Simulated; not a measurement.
# Atomic motion in the optical modes of IrO₂

IrO₂ (space group P4₂/mnm, No. 136), with a = 4.471 Å and c = 3.154 Å. The arrows show how the atoms move in one of the vibrations at the zone centre; half a period later all arrows turn round. Modes computed with PBEsol by linear response (a plane-wave cutoff of 420 eV and 8 × 8 × 12 k-points), at the computed lattice constants.

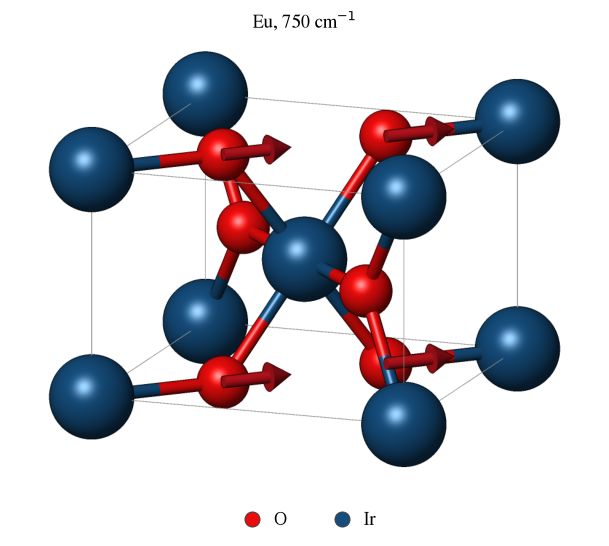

The Eu mode at 750 cm⁻¹ is twofold, so the motion can also point elsewhere; in it O has 93 % of the kinetic energy.

Run time: 68 s on 4 threads of Intel Xeon Platinum 8259CL at 2.50GHz (Skylake/Cascade Lake), shared host (DFPT phonons, PBEsol, IrO2, 6 atoms, k-mesh 8×8×12, cutoff 420 eV).
